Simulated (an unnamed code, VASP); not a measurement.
## Cross-check of YPd3 between VASP and the unnamed code

Wanted: the spread between two codes on one cell, functional and k mesh.

Program: the unnamed code. Level of theory: plane waves, with VASP 6.6.1 beside it; relaxation of cell and atoms at PBEsol. Results are calculated unless marked as measured.

## (1) The starting structure

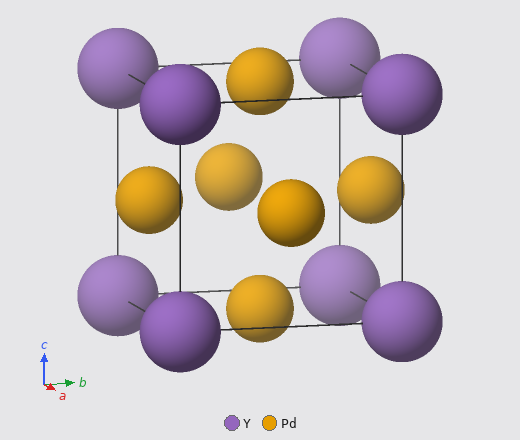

The cell as given, slightly off an axis (yttrium purple, palladium orange). Some periodic images of atoms are drawn too.

As a file:

```cif
data_structure
_symmetry_space_group_name_H-M 'P 1'
_symmetry_Int_Tables_number 1
_cell_length_a 4.0730
_cell_length_b 4.0730
_cell_length_c 4.0730
_cell_angle_alpha 90.000
_cell_angle_beta 90.000
_cell_angle_gamma 90.000
_cell_volume 67.57
loop_
_atom_site_label
_atom_site_type_symbol
_atom_site_fract_x
_atom_site_fract_y
_atom_site_fract_z
_atom_site_occupancy
Y1 Y 0.00000 0.00000 0.00000 1
Pd2 Pd 0.00000 0.50000 0.50000 1
Pd3 Pd 0.50000 0.00000 0.50000 1
Pd4 Pd 0.50000 0.50000 0.00000 1
```

## (2) VASP: relaxation of cell and atoms, PBEsol

The relaxed volume is the usual yardstick between codes: its relative difference is about their pressure difference at one cell divided by the bulk modulus.

Lines of VASP's logs that name or quote its potential files are left out.

The input, INCAR:

```
SYSTEM = YPd3
PREC = Accurate
ENCUT = 520
EDIFF = 1E-06
NELM = 100
ISMEAR = -1
SIGMA = 0.05
LREAL = .FALSE.
ALGO = Normal
GGA = PS
NBANDS = 26
LASPH = .TRUE.
LORBIT = 11
LWAVE = .FALSE.
LCHARG = .FALSE.
KPAR = 2
IBRION = 2
NSW = 60
ISIF = 3
EDIFFG = -0.01
```

The input, POSCAR:

```
YPd3
1.0
    4.0730000000      0.0000000000      0.0000000000
    0.0000000000      4.0730000000      0.0000000000
    0.0000000000      0.0000000000      4.0730000000
Y Pd
1 3
Direct
    0.0000000000      0.0000000000      0.0000000000
    0.0000000000      0.5000000000      0.5000000000
    0.5000000000      0.0000000000      0.5000000000
    0.5000000000      0.5000000000      0.0000000000
```

The input, KPOINTS:

```
Automatic mesh
0
Gamma
6 6 6
0 0 0
```

PAW data sets: Y_sv and Pd (PBE family, release 64).

The run is started by

```console
$ mpirun -np 2 vasp_std
```

Numbers of over 12 decimals in the logs are rounded to 6 here.

The program printed:

```text
[banner, memory and clock lines left out]
running    2 mpi-ranks, on    1 nodes
 distrk:  each k-point on    1 cores,    2 groups
 distr:  one band on    1 cores,    1 groups

 POSCAR found type information on POSCAR Y Pd
 POSCAR found :  2 types and       4 ions
|                                                                             |
|               ----> ADVICE to this user running VASP <----                  |
|                                                                             |
|     You enforced a specific xc type in the INCAR file but a different       |
|     [... a line on the potential file left out ...]
|     I HOPE YOU KNOW WHAT YOU ARE DOING!                                     |
|                                                                             |

 LDA part: xc-table for (Slater+PW92), standard interpolation
 POSCAR, INCAR and KPOINTS ok, starting setup
 FFT: planning ... GRIDC
 FFT: planning ... GRID_SOFT
 FFT: planning ... GRID
 WAVECAR not read
 entering main loop
       N       E                     dE             d eps       ncg     rms          rms(c)
DAV:   1     0.254552901592E+03    0.25455E+03   -0.21350E+04  1040   0.156E+03
DAV:   2    -0.186959213241E+02   -0.27325E+03   -0.26439E+03  1128   0.356E+02
DAV:   3    -0.290236581599E+02   -0.10328E+02   -0.10139E+02  1376   0.608E+01
DAV:   4    -0.292746761251E+02   -0.25102E+00   -0.25025E+00  1312   0.827E+00
DAV:   5    -0.292815110438E+02   -0.68349E-02   -0.68327E-02  1278   0.111E+00    0.415E+01
DAV:   6    -0.284231443277E+02    0.85837E+00   -0.46432E+00  1050   0.148E+01    0.196E+01
DAV:   7    -0.283037814274E+02    0.11936E+00   -0.24161E+00  1212   0.951E+00    0.153E+01
DAV:   8    -0.281381905827E+02    0.16559E+00   -0.96428E-01  1232   0.660E+00    0.248E+00
DAV:   9    -0.281288592936E+02    0.93313E-02   -0.81186E-02  1100   0.192E+00    0.134E+00
DAV:  10    -0.281282337342E+02    0.62556E-03   -0.44218E-03  1268   0.434E-01    0.166E-01
DAV:  11    -0.281282921616E+02   -0.58427E-04   -0.76523E-04  1162   0.187E-01    0.216E-01
DAV:  12    -0.281282251733E+02    0.66988E-04   -0.22242E-04  1066   0.892E-02    0.254E-02
DAV:  13    -0.281282257251E+02   -0.55186E-06   -0.99096E-06  1166   0.193E-02
   1 F= -.28128226E+02 E0= -.28115469E+02  d E =-.281282E+02
 curvature:   0.00 expect dE= 0.000E+00 dE for cont linesearch  0.000E+00
 trial: gam= 0.00000 g(F)=  0.000E+00 g(S)=  0.195E-01 ort = 0.000E+00 (trialstep = 0.100E+01)
 search vector abs. value=  0.195E-01
 bond charge predicted
       N       E                     dE             d eps       ncg     rms          rms(c)
DAV:   1    -0.285400078786E+02   -0.41178E+00   -0.63483E+00  1048   0.196E+01    0.683E+00
DAV:   2    -0.282801870374E+02    0.25982E+00   -0.33546E+00  1222   0.123E+01    0.417E+00
DAV:   3    -0.281332435344E+02    0.14694E+00   -0.41365E-01  1170   0.450E+00    0.872E-01
DAV:   4    -0.281261907554E+02    0.70528E-02   -0.14549E-01  1292   0.165E+00    0.170E+00
DAV:   5    -0.281249587956E+02    0.12320E-02   -0.76848E-03  1244   0.448E-01    0.122E+00
DAV:   6    -0.281261904499E+02   -0.12317E-02   -0.16596E-03  1122   0.248E-01    0.576E-01
DAV:   7    -0.281265450536E+02   -0.35460E-03   -0.20254E-03  1346   0.266E-01    0.895E-02
DAV:   8    -0.281265260524E+02    0.19001E-04   -0.12475E-04  1444   0.628E-02    0.442E-02
DAV:   9    -0.281265263687E+02   -0.31629E-06   -0.40260E-05  1286   0.360E-02    0.598E-02
DAV:  10    -0.281265295237E+02   -0.31550E-05   -0.15908E-05  1050   0.295E-02    0.124E-02
DAV:  11    -0.281265294879E+02    0.35897E-07   -0.14553E-06   898   0.708E-03
   2 F= -.28126529E+02 E0= -.28113581E+02  d E =0.169624E-02
 trial-energy change:    0.001696  1 .order    0.002075   -0.019472    0.023622
 step:   0.4650(harm=  0.4518)  dis= 0.00000  next Energy=   -28.132791 (dE=-0.456E-02)
 bond charge predicted
       N       E                     dE             d eps       ncg     rms          rms(c)
DAV:   1    -0.282467506829E+02   -0.12022E+00   -0.17975E+00  1040   0.106E+01    0.340E+00
DAV:   2    -0.281659689971E+02    0.80782E-01   -0.81578E-01  1230   0.609E+00    0.195E+00
DAV:   3    -0.281347035862E+02    0.31265E-01   -0.10539E-01  1194   0.217E+00    0.480E-01
DAV:   4    -0.281323355611E+02    0.23680E-02   -0.38037E-02  1370   0.893E-01    0.593E-01
DAV:   5    -0.281322537571E+02    0.81804E-04   -0.13996E-03  1166   0.227E-01    0.446E-01
DAV:   6    -0.281327739097E+02   -0.52015E-03   -0.58489E-04  1140   0.151E-01    0.575E-02
DAV:   7    -0.281328158841E+02   -0.41974E-04   -0.17904E-04  1586   0.654E-02    0.374E-02
DAV:   8    -0.281328199173E+02   -0.40332E-05   -0.32891E-05  1476   0.278E-02    0.643E-02
DAV:   9    -0.281328179179E+02    0.19994E-05   -0.81057E-06  1028   0.192E-02    0.128E-02
DAV:  10    -0.281328176933E+02    0.22459E-06   -0.72796E-07   634   0.418E-03
   3 F= -.28132818E+02 E0= -.28119956E+02  d E =-.459197E-02
 curvature:  -0.23 expect dE=-0.751E-09 dE for cont linesearch -0.751E-09
 trial: gam= 0.00000 g(F)=  0.421E-64 g(S)=  0.333E-08 ort =-0.805E-05 (trialstep = 0.893E+00)
 search vector abs. value=  0.343E-08
 reached required accuracy - stopping structural energy minimisation
```

From OUTCAR (step 2):

```text
ion  position               nearest neighbor table
   1  0.000  0.000  0.000-   2 2.88   3 2.88   4 2.88   2 2.88   3 2.88   2 2.88   4 2.88   2 2.88
                             3 2.88   4 2.88   3 2.88   4 2.88
   2  0.000  0.500  0.500-   1 2.88   3 2.88   4 2.88   1 2.88   4 2.88   1 2.88   3 2.88   1 2.88
                             3 2.88   4 2.88   4 2.88   3 2.88
   3  0.500  0.000  0.500-   1 2.88   2 2.88   4 2.88   1 2.88   4 2.88   2 2.88   4 2.88   4 2.88
                             1 2.88   2 2.88   1 2.88   2 2.88
   4  0.500  0.500  0.000-   1 2.88   2 2.88   3 2.88   2 2.88   3 2.88   1 2.88   3 2.88   3 2.88
                             1 2.88   2 2.88   2 2.88   1 2.88

  LATTYP: Found a simple cubic cell.
 ALAT       =     4.0730000000

 Subroutine GETGRP returns: Found 48 space group operations
 (whereof 48 operations were pure point group operations)

The static configuration has the point symmetry O_h .

 Found     20 irreducible k-points:

   k-points           NKPTS =     20   k-points in BZ     NKDIM =     20   number of bands    NBANDS=     26

   dimension x,y,z NGX =    30 NGY =   30 NGZ =   30
   dimension x,y,z NGXF=    60 NGYF=   60 NGZF=   60

   ENCUT  =  520.0 eV  38.22 Ry    6.18 a.u.   7.57  7.57  7.57*2*pi/ulx,y,z

   NELECT =      41.0000    total number of electrons

 k-points in reciprocal lattice and weights: Automatic mesh
   0.00000000  0.00000000  0.00000000       0.005
   0.16666667  0.00000000  0.00000000       0.028
   0.33333333  0.00000000  0.00000000       0.028
   0.50000000  0.00000000  0.00000000       0.014
   0.16666667  0.16666667  0.00000000       0.056
   0.33333333  0.16666667  0.00000000       0.111
   0.50000000  0.16666667  0.00000000       0.056
   0.33333333  0.33333333  0.00000000       0.056
   0.50000000  0.33333333  0.00000000       0.056
[...]
0.50000000  0.50000000  0.33333333       0.028
   0.50000000  0.50000000  0.50000000       0.005

 average (electrostatic) potential at core
       1 -31.4676       2 -72.0899       3 -72.0899       4 -72.0899

 E-fermi :   7.8532

 k-point     1 :       0.0000    0.0000    0.0000
  band No.  band energies     occupation
    ...
     16       6.8831      2.00000
     17       7.4026      1.99976
     18       7.8609      0.92289
     19       7.8609      0.92289
     20       7.8609      0.92289
     21      11.4815      0.00000
     22      11.4815      0.00000
     23      11.4815      0.00000
     24      11.6331      0.00000
     25      11.6331      0.00000
    ...

 k-point     2 :       0.1667    0.0000    0.0000
  band No.  band energies     occupation
    ...
     16       6.8964      2.00000
     17       7.2230      1.99999
     18       7.3277      1.99995
     19       7.3277      1.99995
     20       7.8614      0.91774
     21       9.6874      0.00000
     22      11.2677      0.00000
     23      11.2677      0.00000
     24      11.4407      0.00000
     25      12.4263      0.00000
    ...

 k-point     3 :       0.3333    0.0000    0.0000
  band No.  band energies     occupation
    ...
     17       6.3748      2.00000
     18       6.6440      2.00000
     19       7.0052      2.00000
     20       7.5945      1.98874
     21       7.8624      0.90796
     22      10.5570      0.00000
     23      10.5570      0.00000
     24      11.0377      0.00000
     25      12.4448      0.00000
     26      13.7574      0.00000

  Total        0.0003032      0.0003032      0.0003032     -0.0000000      0.0000000     -0.0000000
  in kB        0.0072786      0.0072786      0.0072786     -0.0000000      0.0000000     -0.0000000
  external PRESSURE =       0.0072786 kB  Pullay stress =       0.0000000 kB

  energy-cutoff  :      520.00
  volume of cell :       66.74
      direct lattice vectors                 reciprocal lattice vectors
     4.056244237  0.000000000 -0.000000000     0.246533478  0.000000000 -0.000000000
    -0.000000000  4.056244237 -0.000000000    -0.000000000  0.246533478 -0.000000000
     0.000000000  0.000000000  4.056244237     0.000000000  0.000000000  0.246533478

 POSITION                                       TOTAL-FORCE (eV/Angst)
 -----------------------------------------------------------------------------------
      0.00000      0.00000      0.00000         0.000000     -0.000000      0.000000
     -0.00000      2.02812      2.02812        -0.000000      0.000000      0.000000
      2.02812      0.00000      2.02812         0.000000      0.000000      0.000000
      2.02812      2.02812     -0.00000         0.000000     -0.000000      0.000000
 -----------------------------------------------------------------------------------
    total drift:                                0.000000      0.000000     -0.000000

  FREE ENERGIE OF THE ION-ELECTRON SYSTEM (eV)
  ---------------------------------------------------
  free  energy   TOTEN  =       -28.1328176933 eV

  energy  without entropy=      -28.1070941663  energy(sigma->0) =      -28.11995593

 reached required accuracy - stopping structural energy minimisation

 total charge
# of ion       s       p       d       f       tot
--------------------------------------------------
    1        2.279   6.456   1.127   0.090   9.952
    2        0.511   0.411   8.574   0.000   9.496
    3        0.511   0.411   8.574   0.000   9.496
    4        0.511   0.411   8.574   0.000   9.496
--------------------------------------------------
tot          3.813   7.689  26.848   0.090  38.440

[... 3 further parts left out ...]
```

CONTCAR:

```
YPd3
   1.00000000000000
     4.0562442365717821    0.0000000000000000   -0.0000000000000000
    -0.0000000000000000    4.0562442365717821   -0.0000000000000000
     0.0000000000000000    0.0000000000000000    4.0562442365717821
  Y               Pd
     1     3
Direct
     0.0000000000000000    0.0000000000000000    0.0000000000000000
     0.0000000000000000    0.5000000000000000    0.5000000000000000
     0.5000000000000000    0.0000000000000000    0.5000000000000000
     0.5000000000000000    0.5000000000000000    0.0000000000000000
```

[end of part 1 of 2]

[Lines on the potential files, build, host, timing and source positions are cut from VASP's logs without a mark.]

[Logs are printed without paths, hosts, clocks, repeated set-up lines and the standing remarks that a program may print on its own settings, such as how far it seeks lower states.]

[Hosts, paths, dates, database ids (printed as entryN), source tags and the programs' standing remarks are cut or masked in the printed files.]
